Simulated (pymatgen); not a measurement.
# Powder pattern of VClO

VClO is orthorhombic, space group Pmmn (No. 59). This is a computed pattern, not a measured one: kinematic X-ray intensities for Mo Kα₁ radiation (0.7093 Å) from 2° to 30°, with the atoms at rest and neutral spherical atoms. Lines under 2 % of the strongest are left out.

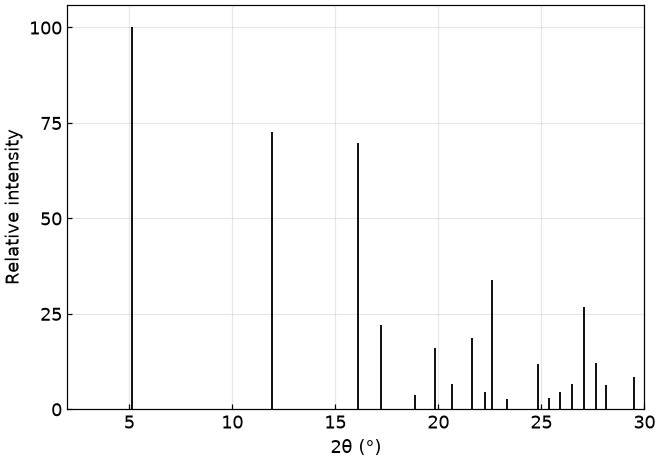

**Where would the line at 27.08° stand with Cu Kα radiation (1.54184 Å)?** The spacing stays at 1.515 Å, so sin θ = 1.54184 / (2 × 1.515) = 0.5089 and 2θ = 61.2°.

**Which spacing of lattice planes gives the strongest line?** d = λ / (2 sin θ) = 0.7093 / (2 × sin 2.570°) = 7.909 Å; the planes are (001).

The run (pymatgen, X-ray powder pattern, VClO) took 1.4 s on 1 thread of Arm Neoverse V1, shared host.
